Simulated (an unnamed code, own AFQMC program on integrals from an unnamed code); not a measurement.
# CN (doublet): AFQMC on the coupled-cluster ladder at distance N1–C2 = 1.160 Å, 6-31G, part 2 of 3

unnamed code, Gaussian basis, and an in-house AFQMC program on its integrals; all values are calculated; 6-31G, frozen cores.

**11. Full CI (quartet)**

File in.yaml:

```yaml
crystal:
  periodic: [false, false, false]
  atoms:
    - {symbol: N, position_ang: [0.000000, 0.000000, 0.000000]}
    - {symbol: C, position_ang: [0.000000, 0.000000, 1.160084]}
basis:
  gaussian: {orbitals: 6-31G}
magnetization: {spin_polarized: false, initial_magnetization: 3}
correlation: {method: fci, electrons: outside_noble_gas}
```

Run with:

```sh
$ dft run in.yaml --threads 1 --pin off --events-out ev --progress --plain --max-ram 16896MiB --backend cuda --devices 0, --max-vram 18GiB
```

Standard output (excerpt; [...] marks lines left out):

```text
Functional definition: HF
  name "HF"
  cite "Fock, Z. Phys. 61, 126 (1930) doi:10.1007/BF01340294"
  parent pbe
[...]
406 factors; integrals over basis functions are off by at most 2.8e-8 eV
[...]
mean field -2502.58909009 eV, -91.9684527449 hartree, gradient 1.6e-6 eV, S^2 3.750000; 10 other end points of the search recorded, 0 dependent functions left out
[...]
determinant -2501.60681545 eV, -91.9323548178 hartree, with singles and doubles -2505.31213016 eV, -92.0685226219 hartree
2 core orbitals not correlated: weight in the atoms' cores, before any rotation towards them, 1.000 or more for the frozen orbitals, at most 0.000 for the correlated occupied ones
reference -2502.58909009 eV, -91.9684527449 hartree; 6, 3 occupied and 10, 13 virtual orbitals, 406 factors
state -2507.21377477 eV, -92.1384067721 hartree
Total energy: -2507.21377477 eV, -92.1384067721 hartree
```

It took 17 s on 1 × NVIDIA H100 80GB HBM3 with 1 thread of AMD EPYC 7R13 (Zen 3), shared host; peak host memory 1.5 GiB.

From the report: 1,120,064 determinants, symmetry A1.

**12. CCSDT(Q) on UHF**

File in.yaml:

```yaml
crystal:
  periodic: [false, false, false]
  atoms:
    - {symbol: N, position_ang: [0.000000, 0.000000, 0.000000]}
    - {symbol: C, position_ang: [0.000000, 0.000000, 1.160084]}
basis:
  gaussian: {orbitals: 6-31G}
magnetization: {spin_polarized: true, initial_magnetization: 1}
correlation: {method: ccsdt_q, electrons: outside_noble_gas}
```

Launched as before.

Standard output (excerpt; [...] marks lines left out):

```text
Functional definition: HF
  name "HF"
  cite "Fock, Z. Phys. 61, 126 (1930) doi:10.1007/BF01340294"
  parent pbe
[...]
406 factors; integrals over basis functions are off by at most 2.8e-8 eV
[...]
mean field -2507.84638580 eV, -92.1616547987 hartree, gradient 3.6e-6 eV, S^2 1.216504; 8 other end points of the search recorded, 0 dependent functions left out
[...]
reference -2507.84638580 eV, -92.1616547987 hartree; 5, 4 occupied and 11, 12 virtual orbitals, 406 factors
second order -4.10156690 eV of doubles, -0.00000000 eV of singles
cycle   1  -4.15181649 eV  change   -5.0e-2 eV  update   1.2e-1
[...]
cycle  20  -5.42264637 eV  change   -2.4e-7 eV  update   4.2e-7
perturbative correction -0.04669521 eV, -0.0017160174 hartree
Total energy: -2513.31572738 eV, -92.3626493945 hartree
```

It took 10 s on 1 × NVIDIA H100 80GB HBM3 with 1 thread of AMD EPYC 7R13 (Zen 3), shared host; peak host memory 1.5 GiB.

From the report: ⟨S²⟩ of the determinant 1.217 (pure doublet: 0.75); correlation -5.4693 eV; T1 0.095; largest double amplitude 0.12.

**13. CCSDTQ on UHF**

Edit in.yaml of step 12 so:

```diff
@@ -8,2 +8,2 @@
 magnetization: {spin_polarized: true, initial_magnetization: 1}
-correlation: {method: ccsdt_q, electrons: outside_noble_gas}
+correlation: {method: ccsdtq, electrons: outside_noble_gas}
```

The command is unchanged.

Standard output (excerpt; [...] marks lines left out):

```text
Functional definition: HF
  name "HF"
  cite "Fock, Z. Phys. 61, 126 (1930) doi:10.1007/BF01340294"
  parent pbe
[...]
406 factors; integrals over basis functions are off by at most 2.8e-8 eV
[...]
mean field -2507.84638580 eV, -92.1616547987 hartree, gradient 3.6e-6 eV, S^2 1.216504; 8 other end points of the search recorded, 0 dependent functions left out
[...]
2 core orbitals not correlated: weight in the atoms' cores, before any rotation towards them, 1.000 or more for the frozen orbitals, at most 0.000 for the correlated occupied ones
reference -2507.84638580 eV, -92.1616547987 hartree; 5, 4 occupied and 11, 12 virtual orbitals, 406 factors
second order -4.10156690 eV of doubles, -0.00000000 eV of singles
cycle   1  -4.15181778 eV  change   -5.0e-2 eV  update   1.2e-1
[...]
cycle  23  -5.46531390 eV  change   -2.6e-7 eV  update   2.4e-7
Total energy: -2513.31169970 eV, -92.3625013800 hartree
```

Wall time 27 s (1 × NVIDIA H100 80GB HBM3 with 1 thread of AMD EPYC 7R13 (Zen 3), shared host); peak host memory 1.5 GiB.

From the report: ⟨S²⟩ of the determinant 1.217 (pure doublet: 0.75); correlation -5.4653 eV; T1 0.096; largest double amplitude 0.13.

**14. Phaseless AFQMC, CISD trial on UHF**

It reads the integrals that the CCSD(T) run on this determinant wrote.

Run with:

```sh
$ afqmc ham --method phaseless --trial cisd --walkers 4000 --populations 20 --least-time 60 --time-step 0.005 --steps-per-block 50 --equilibration-blocks 28 --max-blocks 4000 --target-error 0.00018 --factor-cut 1e-05 --start spin_pure --seed 1791 --release-times 0.24,0.51,0.99,1.62,2.4 --release-step 0.03 --release-every 3 --taylor-order 6
```

Standard output:

```text
orbitals 16  electrons 5 4  factors 93 of 259
reference energy -92.16164698 Eh
CCSD correlation -0.19138720 Eh in 15 cycles, weight of the determinant in the CISD state 0.7506
energy of the start -92.332140 Eh
 block  time / (1/Eh)  mean weight  energy / Eh
     1     0.250  1.0004  -92.340762
     2     0.500  0.9999  -92.347475
     3     0.750  0.9999  -92.352133
     4     1.000  1.0000  -92.354641
     5     1.250  0.9999  -92.356909
     6     1.500  1.0002  -92.358606
     7     1.750  0.9999  -92.359492
     8     2.000  1.0000  -92.359323
     9     2.250  0.9998  -92.359222
    10     2.500  0.9999  -92.360041
    15     3.750  1.0001  -92.362680
    22     5.500  1.0001  -92.363261
    29     7.250  1.0000  -92.361361
    36     9.000  0.9998  -92.359262
    43    10.750  1.0000  -92.361703
    50    12.500  0.9998  -92.360213
    57    14.250  0.9997  -92.363480
    64    16.000  1.0000  -92.359623
    71    17.750  0.9998  -92.360894
    78    19.500  1.0002  -92.360131
    85    21.250  1.0002  -92.360922
    92    23.000  0.9995  -92.359224
    99    24.750  1.0001  -92.361706
   106    26.500  1.0000  -92.361208
   113    28.250  0.9999  -92.360942
   120    30.000  1.0002  -92.357942
   127    31.750  1.0005  -92.362183
   134    33.500  0.9996  -92.361723
   141    35.250  0.9995  -92.362386
   148    37.000  0.9996  -92.357498
   155    38.750  0.9999  -92.361655
   162    40.500  1.0002  -92.360055
   169    42.250  1.0001  -92.360813
   176    44.000  1.0003  -92.361568
   183    45.750  1.0002  -92.360340
   190    47.500  0.9998  -92.361922
   197    49.250  1.0001  -92.362472
   204    51.000  1.0000  -92.359812
   211    52.750  1.0000  -92.359741
   218    54.500  1.0001  -92.362095
   225    56.250  0.9997  -92.360237
   232    58.000  1.0001  -92.365029
   239    59.750  1.0000  -92.362274
   246    61.500  1.0001  -92.359182
   253    63.250  1.0001  -92.361914
   260    65.000  1.0000  -92.362548
   267    66.750  0.9999  -92.361522
   274    68.500  0.9996  -92.361742
   281    70.250  0.9993  -92.363027
   288    72.000  0.9998  -92.359233
error from the spread of 20 populations
released: time / (1/Eh)  energy / Eh  error  mean overlap
  0.24  -92.362335  0.000187  1.0000
  0.51  -92.362381  0.000395  1.0007
  0.99  -92.363234  0.000213  1.0005
  1.62  -92.363451  0.000210  1.0035
  2.40  -92.363616  0.000326  1.0042
energy -92.361545 +/- 0.000204 Eh
```

Energy -2513.2857 ± 0.0055 eV. Caveats: constraint bias not in the error.

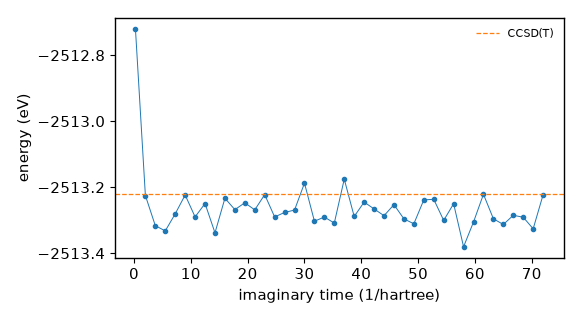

Block energies along the walk.

**15. Phaseless AFQMC, single-determinant trial on UHF**

It reads the integrals that the CCSD(T) run on this determinant wrote.

Run with:

```sh
$ afqmc ham --method phaseless --trial hf --walkers 4000 --populations 20 --least-time 40 --time-step 0.005 --steps-per-block 20 --equilibration-blocks 112 --max-blocks 4000 --target-error 0.0009000000000000001 --factor-cut 1e-05 --start spin_pure --seed 1197 --taylor-order 6
```

Standard output:

```text
orbitals 16  electrons 5 4  factors 93 of 259
reference energy -92.16164698 Eh
CCSD correlation -0.19138720 Eh in 15 cycles, weight of the determinant in the CISD state 0.7506
energy of the start -92.179564 Eh
 block  time / (1/Eh)  mean weight  energy / Eh
     1     0.100  1.0005  -92.219453
     2     0.200  1.0012  -92.246569
     3     0.300  1.0010  -92.269783
     4     0.400  1.0012  -92.285973
     5     0.500  1.0008  -92.298500
     6     0.600  1.0008  -92.306816
     7     0.700  1.0007  -92.314151
     8     0.800  1.0008  -92.326761
     9     0.900  1.0001  -92.333825
    10     1.000  1.0004  -92.340478
    15     1.500  0.9999  -92.346610
    22     2.200  1.0000  -92.356479
    29     2.900  0.9999  -92.355797
    36     3.600  1.0000  -92.355963
    43     4.300  1.0004  -92.359441
    50     5.000  0.9998  -92.364796
    57     5.700  0.9998  -92.364635
    64     6.400  0.9998  -92.357830
    71     7.100  0.9996  -92.349719
    78     7.800  0.9999  -92.351957
    85     8.500  0.9998  -92.356714
    92     9.200  1.0003  -92.365590
    99     9.900  1.0003  -92.365580
   106    10.600  1.0000  -92.372934
   113    11.300  0.9998  -92.375863
   120    12.000  0.9999  -92.372536
   127    12.700  0.9995  -92.362483
   134    13.400  1.0001  -92.361658
   141    14.100  1.0002  -92.375225
   148    14.800  0.9995  -92.370761
   155    15.500  1.0005  -92.369198
   162    16.200  0.9997  -92.365319
   169    16.900  0.9999  -92.368242
   176    17.600  1.0000  -92.374641
   183    18.300  0.9996  -92.372939
   190    19.000  0.9998  -92.364225
   197    19.700  0.9998  -92.372537
   204    20.400  1.0002  -92.374642
   211    21.100  1.0001  -92.366313
   218    21.800  1.0001  -92.373578
   225    22.500  1.0003  -92.384124
   232    23.200  1.0001  -92.369266
   239    23.900  1.0000  -92.372258
   246    24.600  1.0000  -92.372952
   253    25.300  0.9999  -92.376236
   260    26.000  0.9995  -92.374790
   267    26.700  0.9998  -92.366308
   274    27.400  0.9997  -92.371365
   281    28.100  1.0000  -92.366281
   288    28.800  0.9998  -92.368739
   295    29.500  0.9998  -92.364488
   302    30.200  0.9999  -92.371530
error from the spread of 20 populations
energy -92.370133 +/- 0.001111 Eh
```

Energy -2513.5194 ± 0.0302 eV. Caveats: constraint bias not in the error.

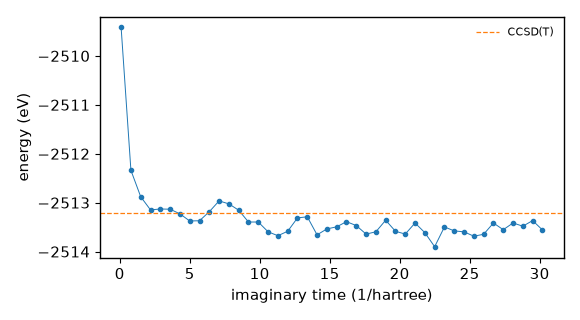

Block energies along the walk.

**16. Free-projection AFQMC, CISD trial on UHF**

It reads the integrals that the CCSD(T) run on this determinant wrote.

Run with:

```sh
$ afqmc ham --method free --trial cisd --walkers 4000 --time-step 0.03 --max-blocks 4000 --target-error 0.00036 --factor-cut 1e-05 --seed 2051 --times 0,0.3,0.6,1.2,1.8,2.4,3.6,4.8,6 --taylor-order 8
```

Standard output:

```text
orbitals 16  electrons 5 4  factors 93 of 259
reference energy -92.16164698 Eh
CCSD correlation -0.19138720 Eh in 15 cycles, weight of the determinant in the CISD state 0.7506
repeat  energy at the last time / Eh  error
    10  -92.362331  0.000703
    20  -92.362755  0.000398
    30  -92.362318  0.000382
    40  -92.362356  0.000312
time / (1/Eh)  energy / Eh  error  mean overlap
  0.00  -92.353093  0.000110  1.3324
  0.30  -92.357923  0.000104  1.3338
  0.60  -92.360047  0.000113  1.3341
  1.20  -92.361201  0.000129  1.3418
  1.80  -92.362019  0.000146  1.3502
  2.40  -92.361973  0.000158  1.3585
  3.60  -92.362244  0.000247  1.3794
  4.80  -92.362507  0.000252  1.4003
  6.00  -92.362284  0.000312  1.4134
energy -92.362284 +/- 0.000312 Eh
```

Hardware: 1 × NVIDIA H100 80GB HBM3 with 2 threads of AMD EPYC 7R13 (Zen 3), shared host.

Energy -2513.3058 ± 0.0085 eV. Caveats: remainder of the start not in the error; start is not spin pure.

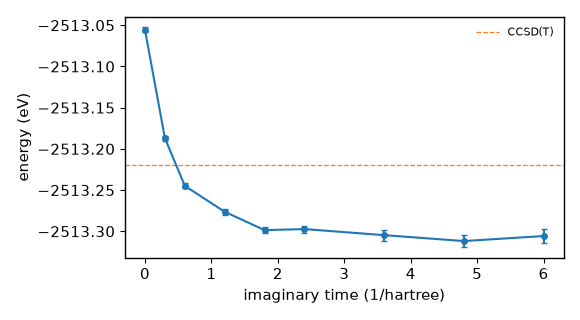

Energy against projection time, with error bars.

**17. Free-projection AFQMC, CISD trial on UHF (settings varied)**

It reads the integrals that the CCSD(T) run on this determinant wrote.

Run with:

```sh
$ afqmc ham --method free --trial cisd --walkers 2 --time-step 0.08 --max-blocks 30 --target-error 0.00072 --factor-cut 0.0001 --seed 7518 --times 0.0,0.48,0.96,2.0,3.04,4.0 --taylor-order 6
```

Standard output:

```text
orbitals 16  electrons 5 4  factors 83 of 259
reference energy -92.16164698 Eh
CCSD correlation -0.19138546 Eh in 15 cycles, weight of the determinant in the CISD state 0.7505
repeat  energy at the last time / Eh  error
    10  -92.341846  0.010163
    20  -92.341866  0.007966
    30  -92.347227  0.006811
time / (1/Eh)  energy / Eh  error  mean overlap
  0.00  -92.349089  0.005166  1.3125
  0.48  -92.354966  0.004217  1.3159
  0.96  -92.363877  0.007248  1.2850
  2.00  -92.371296  0.010640  1.2179
  3.04  -92.369465  0.016918  1.1520
  4.00  -92.347227  0.006811  1.1899
energy -92.347227 +/- 0.006811 Eh
```

Energy -2512.8961 ± 0.1853 eV. The run doesn't count as converged. Caveats: remainder of the start not in the error; start not forgotten; start is not spin pure; error above the target.

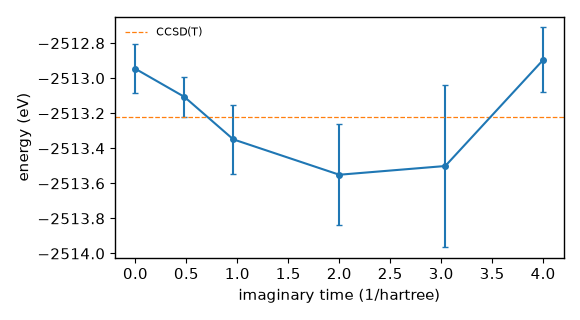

Energy against projection time, with error bars.

**18. CCSD(T) on ROHF**

File in.yaml:

```yaml
crystal:
  periodic: [false, false, false]
  atoms:
    - {symbol: N, position_ang: [0.000000, 0.000000, 0.000000]}
    - {symbol: C, position_ang: [0.000000, 0.000000, 1.160084]}
basis:
  gaussian: {orbitals: 6-31G}
magnetization: {spin_polarized: false, initial_magnetization: 1}
correlation: {method: ccsd_t, electrons: outside_noble_gas, hamiltonian_folder: ham}
```

Run with:

```sh
$ dft run in.yaml --threads 1 --pin off --events-out ev --progress --plain --max-ram 16896MiB --backend cuda --devices 0, --max-vram 18GiB
```

Standard output (excerpt; [...] marks lines left out):

```text
Functional definition: HF
  name "HF"
  cite "Fock, Z. Phys. 61, 126 (1930) doi:10.1007/BF01340294"
  parent pbe
[...]
259 factors; integrals over basis functions are off by at most 1.9e-4 eV
[...]
a density is far from that of the atoms, so the factors are made again for it
278 factors; integrals over basis functions are off by at most 4.6e-5 eV
[...]
reference -2507.27347741 eV, -92.1406008037 hartree; 5, 4 occupied and 11, 12 virtual orbitals, 278 factors
second order -5.56117246 eV of doubles, -0.05796967 eV of singles
cycle   1  -5.75564815 eV  change    4.9e-3 eV  update   5.6e-3
[...]
cycle  10  -5.76152117 eV  change    3.6e-6 eV  update   4.9e-6
perturbative correction -0.21335121 eV, -0.0078405125 hartree
Total energy: -2513.24834979 eV, -92.3601733138 hartree
```

Run time: 13 s. Hardware: 1 × NVIDIA H100 80GB HBM3 with 1 thread of AMD EPYC 7R13 (Zen 3), shared host; peak host memory 1.5 GiB.

From the report: correlation -5.9749 eV; T1 0.055; largest double amplitude 0.11.

This run also writes the integrals to the folder ham.

**19. Full CI**

File in.yaml:

```yaml
hamiltonian:
  integrals:
    folder: ../ham
correlation: {method: fci}
```

The command is unchanged.

Standard output:

```text
Functional definition: HF
  name "HF"
  cite "Fock, Z. Phys. 61, 126 (1930) doi:10.1007/BF01340294"
  parent pbe
  exchange = exact_x
  correlation = 0
reference -2507.27347741 eV, -92.1406008037 hartree; 5, 4 occupied and 11, 12 virtual orbitals, 278 factors
state -2513.31773383 eV, -92.3627231303 hartree
Total energy: -2513.31773383 eV, -92.3627231303 hartree
```

Wall time 15 s (1 × NVIDIA H100 80GB HBM3 with 1 thread of AMD EPYC 7R13 (Zen 3), shared host); peak host memory 1.5 GiB.

From the report: 1,989,600 determinants.

[end of part 2 of 3]
